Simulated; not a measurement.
**Run report: Cu₂Ni, geometry relaxation (part 1 of 2)**

The run: geometry relaxation of Cu₂Ni (3 atoms in the cell). Method and program: DFT PBE, scalar-relativistic, plane waves, PAW, no spin polarisation.

The structure was made by a generator, so it may or may not be a known phase. Figures and captions count atoms from 1; the log counts them from 0 in places.

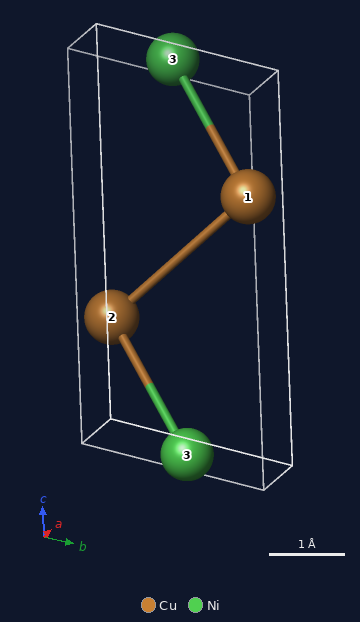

**Figure 1.** The structure as given in the input (ball-and-stick view of the reduced cell, seen at an oblique angle; atoms are numbered from 1 in the order of the input). An atom can appear more than once, as a periodic image. Near neighbours in the periodic cell (some may lie outside the picture): Cu has 8 Cu at 2.54 to 2.57 Å and 4 Ni at 2.52 Å; Ni has 8 Cu at 2.52 Å and 4 Ni at 2.54 Å.

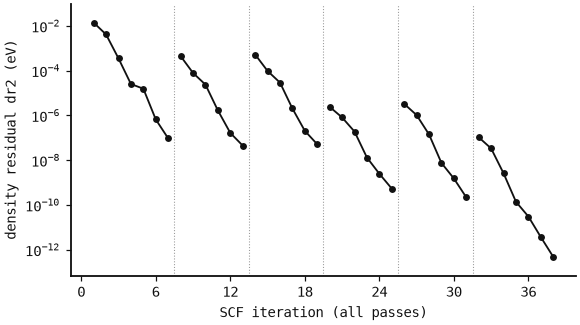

**Figure 2.** Convergence of the self-consistent field: density residual dr2 against the SCF iteration. The dotted lines part the SCF passes of the relaxation: geometry steps, rejected trials and re-solves on a re-selected basis. The 6 passes take 6 to 7 iterations each, 38 in all.

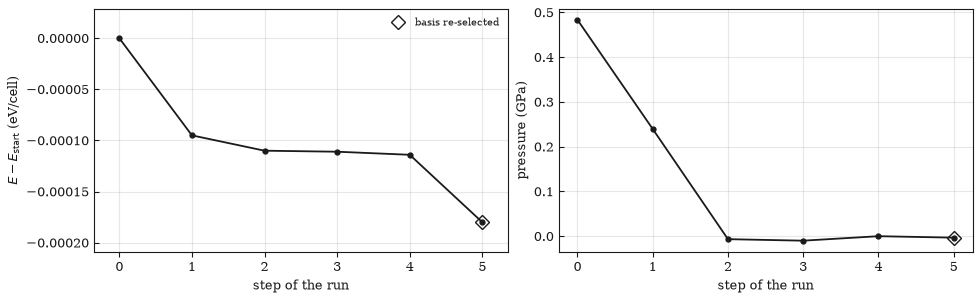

**Figure 3.** Progress of the relaxation, step by step (the first geometry is step 0 here and step 1 in the log). After 4 geometry steps the energy has fallen by 0.1 meV per cell of the calculation. Largest force component: 0.014 eV/Å at the start, 0.00033 eV/Å at the end. The pressure goes from 0.48 to 0.00 GPa. The atoms keep their places relative to the cell (all moves are under 0.005 Å). A last SCF at the same geometry on a re-selected plane-wave basis shifts the energy by −0.1 meV per cell of the calculation.

The input and output of the run follow.

**The input**
```yaml
crystal:
  lattice:
    - [0.0, 1.7940666657, 5.3708615902]
    - [1.793482621, 0.0, 5.3708615902]
    - [1.793482621, 1.7940666657, 0.0]
  atoms:
    - { symbol: Cu, position: [0.1643917094, 0.1643917094, 0.8356082906] }
    - { symbol: Cu, position: [0.8356082906, 0.8356082906, 0.1643917094] }
    - { symbol: Ni, position: [0.5, 0.5, 0.5] }
basis:
  ecutwfc: 420
kpoints:
  mp_grid: { grid: [20, 20, 20] }
hamiltonian:
  xc: pbe
scf:
  occupations: { method: fermi_dirac, width: 0.15 }
output:
  forces: true
  stress: true
  eigenvalues: true
relax:
  adjacent_minimum: "off"
  f_tol: 0.001
  max_steps: 60
  cell: { stress_tol: 0.01 }
```

Command:
```bash
dft run input.yaml --threads 4 --pin off --max-ram 8192MiB --backend cpu --events-out ev --progress --plain --runs-dir out
```

**Output**
```
basis.fft_grid_basis auto: the FFT boxes are laid along the combinations [[1, -1, 0], [0, 1, 0], [0, 0, 1]] of the cell's own vectors, 2.537, 5.662 and 2.537 Å long. The dense box has 18×40×18 points. Along the cell's own vectors, as sized, it would have 40×40×18, 2.22 times as many. basis.fft_grid_basis: typed keeps the cell's own vectors: state it where this run's energies or levels are differenced outside the engine with another run's, or held beside a run that keeps those vectors.
Engine: dft, aarch64-unknown-linux-gnu
Pseudopotentials: kind: paw
Pseudopotential: Cu, paw, valence charge 19, recommended cutoff 420 eV (normal), Cu.paw
Pseudopotential: Ni, paw, valence charge 18, recommended cutoff 420 eV (normal), Ni.paw
Functional definition: PBE
  parameter kappa = 0.804
  parameter beta = 0.06672455060314922
  exchange = pbe_x(kappa = kappa, mu = beta*pi^2/3)
  correlation = pbe_c(beta = beta)
Crystal: 3 atoms, lattice volume = 34.563 Å³
Basis set: ecut = 420 eV, 665 PW (Γ), FFT grids on a1−a2, a2, a3, exchange–correlation on 36×80×36 points (8 copies of the dense FFT grid, shifted against one another)
Bands: 34, of which v1, the nominal top of the filled ones, is band 28 counted from 1 (27 counted from 0)
Symmetry: 8 space group operations
Space group: Fmmm (ITA 69), of the structure as read, at distance tolerance 3.3e-5 Å
k-points: 1166 of 8000
Non-local potential: Cu, projectors of the file, l = 0: 3, l = 1: 2, l = 2: 3, l = 3: 1
Non-local potential: Ni, projectors of the file, l = 0: 3, l = 1: 2, l = 2: 3, l = 3: 1
PAW form: soft (Blöchl's): semilocal exchange-correlation on the pseudo side does not see the compensation charge
PAW one-centre angular grid: Cu, 590 points (default); XC on 64 Gauss nodes
PAW one-centre angular grid: Ni, 590 points (default); XC on 64 Gauss nodes
Initial density: superposition of atomic densities (neutral atoms: chi_scale 0, normalization atom), corrected by the library's trained network
Initial wavefunctions: pseudopotential atomic-orbital guess
Functional: x = pbe(κ = 0.804, μ = 0.2195149727645171), c = pbe(β = 0.06672455060314922)
SCF iter   1: F=—  HF=-19090.096895 eV  |F-HF|=—  |Δ(HF+E_count)|=         —  Δρ=5.71e-3  dr2=1.41e-2  ethr=1.77e-3  ⟨swp⟩=4.9  Hψ=128021  notcnv=0  defer=82
preconditioner: auto → Kerker (q_TF=auto, 2.957 Å⁻¹)  [metal: Δε(μ)=0.001 eV  Ē_g=9.893 eV  σ=0.150 eV  W_gap=0.00  n_scr=12 (ndim 8)  ℏωp=35.7 eV  f_vac=0.000  D(μ)=2.22/eV (n_scr^D=20)]
SCF iter   2: F=—  HF=-19090.096458 eV  |F-HF|=—  |Δ(HF+E_count)|=   4.37e-4  Δρ=2.56e-3  dr2=4.15e-3  ethr=2.51e-5  ⟨swp⟩=1.7  Hψ=50943  notcnv=0  defer=80
SCF iter   3: F=—  HF=-19090.096209 eV  |F-HF|=—  |Δ(HF+E_count)|=   2.49e-4  Δρ=5.15e-4  dr2=3.54e-4  ethr=7.41e-6  ⟨swp⟩=1.0  Hψ=39358  notcnv=0  defer=80
SCF iter   4: F=—  HF=-19090.096177 eV  |F-HF|=—  |Δ(HF+E_count)|=   3.21e-5  Δρ=2.28e-4  dr2=2.54e-5  ethr=6.32e-7  ⟨swp⟩=1.9  Hψ=58333  notcnv=0  defer=80
SCF iter   5: F=—  HF=-19090.096196 eV  |F-HF|=—  |Δ(HF+E_count)|=   1.83e-5  Δρ=2.77e-4  dr2=1.57e-5  ethr=4.53e-8  ⟨swp⟩=2.0  Hψ=64864  notcnv=0  defer=80
SCF iter   6: F=—  HF=-19090.096192 eV  |F-HF|=—  |Δ(HF+E_count)|=   3.94e-6  Δρ=4.15e-5  dr2=6.65e-7  ethr=2.80e-8  ⟨swp⟩=2.0  Hψ=55084  notcnv=0  defer=80
SCF iter   7: F=-19090.096192 eV  HF=-19090.096192 eV  |F-HF|=7.49e-8  |Δ(HF+E_count)|=   1.12e-7  Δρ=1.75e-5  dr2=9.46e-8  ethr=1.79e-10  ⟨swp⟩=5.9  Hψ=168999  notcnv=0
SCF 1 converged in 7 iterations: F = -19090.096192 eV  dr2 = 9.46e-8
  greatest PAW one-centre occupation: 1.001 electrons in one spin orbital (limit 2), on the Ni atom at site 2 (counted from 0), in its partial waves of l = 1
relax step   1: F+E_penalty+E_count = -19090.09619168 eV  Δ(F+E_penalty+E_count) = +0.000e0 eV  max|allowed force component| = 1.359e-2 eV/Å  Δτ_max = 0.0000 Å  P = +0.483 GPa  Ω = 34.563 Å³  (7 SCF iters, dr2 threshold 1.00e-7 eV, accepted)
Crystal: 3 atoms, lattice volume = 34.615 Å³
Initial density: handed on by an earlier stage of this run
Initial wavefunctions: those handed on with the density
iter 1 solved again at ethr=8.01e-7 eV; its pass at ethr=3.10e-3 eV (dr2=4.49e-4 eV) is discarded
SCF iter   1: F=—  HF=-19090.096304 eV  |F-HF|=—  |Δ(HF+E_count)|=         —  Δρ=1.09e-3  dr2=4.49e-4  ethr=8.01e-7  ⟨swp⟩=1.0  Hψ=127960  notcnv=0
preconditioner: auto → Kerker (q_TF=auto, 2.956 Å⁻¹)  [metal: Δε(μ)=0.002 eV  Ē_g=9.885 eV  σ=0.150 eV  W_gap=0.00  n_scr=12 (ndim 8)  ℏωp=35.7 eV  f_vac=0.000  D(μ)=2.19/eV (n_scr^D=20)]
SCF iter   2: F=—  HF=-19090.096283 eV  |F-HF|=—  |Δ(HF+E_count)|=   2.09e-5  Δρ=3.39e-4  dr2=7.94e-5  ethr=8.01e-7  ⟨swp⟩=1.0  Hψ=39644  notcnv=0
SCF iter   3: F=—  HF=-19090.096289 eV  |F-HF|=—  |Δ(HF+E_count)|=   5.73e-6  Δρ=1.72e-4  dr2=2.39e-5  ethr=1.42e-7  ⟨swp⟩=1.0  Hψ=39644  notcnv=0
SCF iter   4: F=—  HF=-19090.096287 eV  |F-HF|=—  |Δ(HF+E_count)|=   1.90e-6  Δρ=4.53e-5  dr2=1.68e-6  ethr=4.26e-8  ⟨swp⟩=1.0  Hψ=39644  notcnv=0
iter 5 did not close the SCF: its close was put off for the readings that it lacked (scf_convergence_deferred on its scf_iter line)
SCF iter   5: F=-19090.096287 eV  HF=-19090.096287 eV  |F-HF|=2.03e-7  |Δ(HF+E_count)|=   2.97e-8  Δρ=2.56e-5  dr2=1.66e-7  ethr=3.00e-9  ⟨swp⟩=2.0  Hψ=51778  notcnv=0
SCF iter   6: F=-19090.096287 eV  HF=-19090.096287 eV  |F-HF|=2.98e-8  |Δ(HF+E_count)|=   4.54e-8  Δρ=7.40e-6  dr2=4.50e-8  ethr=2.96e-10  ⟨swp⟩=3.0  Hψ=149491  notcnv=0
SCF 2 converged in 6 iterations: F = -19090.096287 eV  dr2 = 4.50e-8
relax step   2: F+E_penalty+E_count = -19090.09628701 eV  Δ(F+E_penalty+E_count) = -9.532e-5 eV  max|allowed force component| = 8.190e-3 eV/Å  Δτ_max = 0.0003 Å  P = +0.240 GPa  Ω = 34.615 Å³  energy of the carried Pulay correction = -3.359e-5 eV  (6 SCF iters, dr2 threshold 3.00e-7 eV, accepted)
Crystal: 3 atoms, lattice volume = 34.668 Å³
iter 1 solved again at ethr=9.42e-7 eV; its pass at ethr=3.10e-3 eV (dr2=5.28e-4 eV) is discarded
SCF iter   1: F=—  HF=-19090.096324 eV  |F-HF|=—  |Δ(HF+E_count)|=         —  Δρ=1.17e-3  dr2=5.30e-4  ethr=9.42e-7  ⟨swp⟩=1.0  Hψ=127976  notcnv=0
preconditioner: auto → Kerker (q_TF=auto, 2.955 Å⁻¹)  [metal: Δε(μ)=0.003 eV  Ē_g=9.872 eV  σ=0.150 eV  W_gap=0.00  n_scr=12 (ndim 8)  ℏωp=35.7 eV  f_vac=0.000  D(μ)=2.19/eV (n_scr^D=20)]
SCF iter   2: F=—  HF=-19090.096298 eV  |F-HF|=—  |Δ(HF+E_count)|=   2.59e-5  Δρ=3.72e-4  dr2=9.76e-5  ethr=9.42e-7  ⟨swp⟩=1.0  Hψ=39644  notcnv=0
SCF iter   3: F=—  HF=-19090.096304 eV  |F-HF|=—  |Δ(HF+E_count)|=   6.27e-6  Δρ=1.89e-4  dr2=2.94e-5  ethr=1.74e-7  ⟨swp⟩=1.0  Hψ=39644  notcnv=0
SCF iter   4: F=—  HF=-19090.096302 eV  |F-HF|=—  |Δ(HF+E_count)|=   2.40e-6  Δρ=4.97e-5  dr2=2.05e-6  ethr=5.25e-8  ⟨swp⟩=1.0  Hψ=39644  notcnv=0
iter 5 did not close the SCF: its close was put off for the readings that it lacked (scf_convergence_deferred on its scf_iter line)
SCF iter   5: F=-19090.096302 eV  HF=-19090.096302 eV  |F-HF|=2.57e-7  |Δ(HF+E_count)|=   6.35e-8  Δρ=2.90e-5  dr2=2.06e-7  ethr=3.66e-9  ⟨swp⟩=2.0  Hψ=51721  notcnv=0
SCF iter   6: F=-19090.096302 eV  HF=-19090.096302 eV  |F-HF|=3.31e-8  |Δ(HF+E_count)|=   5.89e-8  Δρ=8.06e-6  dr2=5.16e-8  ethr=3.68e-10  ⟨swp⟩=3.1  Hψ=150597  notcnv=0
SCF 3 converged in 6 iterations: F = -19090.096302 eV  dr2 = 5.16e-8
relax step   3: F+E_penalty+E_count = -19090.09630172 eV  Δ(F+E_penalty+E_count) = -1.471e-5 eV  max|allowed force component| = 7.419e-4 eV/Å  Δτ_max = 0.0005 Å  P = -0.007 GPa  Ω = 34.668 Å³  energy of the carried Pulay correction = -6.750e-5 eV  (6 SCF iters, dr2 threshold 2.21e-7 eV, accepted)
iter 1 solved again at ethr=4.22e-9 eV; its pass at ethr=3.10e-3 eV (dr2=2.37e-6 eV) is discarded
SCF iter   1: F=—  HF=-19090.096275 eV  |F-HF|=—  |Δ(HF+E_count)|=         —  Δρ=7.01e-5  dr2=2.43e-6  ethr=4.22e-9  ⟨swp⟩=2.0  Hψ=162319  notcnv=0
preconditioner: auto → Kerker (q_TF=auto, 2.955 Å⁻¹)  [metal: Δε(μ)=0.002 eV  Ē_g=9.871 eV  σ=0.150 eV  W_gap=0.00  n_scr=12 (ndim 8)  ℏωp=35.7 eV  f_vac=0.000  D(μ)=2.18/eV (n_scr^D=20)]
SCF iter   2: F=—  HF=-19090.096303 eV  |F-HF|=—  |Δ(HF+E_count)|=   2.79e-5  Δρ=3.24e-5  dr2=8.16e-7  ethr=4.22e-9  ⟨swp⟩=1.0  Hψ=39644  notcnv=0
SCF iter   3: F=—  HF=-19090.096303 eV  |F-HF|=—  |Δ(HF+E_count)|=   7.39e-8  Δρ=1.83e-5  dr2=1.91e-7  ethr=1.46e-9  ⟨swp⟩=1.0  Hψ=39644  notcnv=0
SCF iter   4: F=—  HF=-19090.096303 eV  |F-HF|=—  |Δ(HF+E_count)|=   1.60e-8  Δρ=5.81e-6  dr2=1.32e-8  ethr=3.42e-10  ⟨swp⟩=1.5  Hψ=46204  notcnv=0
SCF iter   5: F=—  HF=-19090.096303 eV  |F-HF|=—  |Δ(HF+E_count)|=  6.26e-10  Δρ=3.07e-6  dr2=2.48e-9  ethr=2.36e-11  ⟨swp⟩=2.0  Hψ=66470  notcnv=0
SCF iter   6: F=-19090.096303 eV  HF=-19090.096303 eV  |F-HF|=2.62e-10  |Δ(HF+E_count)|=   1.29e-9  Δρ=1.22e-6  dr2=5.40e-10  ethr=3.47e-12  ⟨swp⟩=4.0  Hψ=141812  notcnv=0
SCF 4 converged in 6 iterations: F = -19090.096303 eV  dr2 = 5.40e-10
relax step   4: F+E_penalty+E_count = -19090.09630283 eV  Δ(F+E_penalty+E_count) = -1.110e-6 eV  max|allowed force component| = 1.020e-4 eV/Å  Δτ_max = 0.0001 Å  P = -0.010 GPa  Ω = 34.668 Å³  energy of the carried Pulay correction = -6.787e-5 eV  (6 SCF iters, dr2 threshold 1.94e-9 eV, accepted)
Crystal: 3 atoms, lattice volume = 34.666 Å³
iter 1 solved again at ethr=6.56e-9 eV; its pass at ethr=3.10e-3 eV (dr2=3.68e-6 eV) is discarded
```

Time and hardware: the PBE cell relaxation behind this (3 atoms in its input) needed 3.1 min on 4 threads of Arm Neoverse N1, with a peak memory of 1.3 GiB. The host was shared, and the program was a development build.
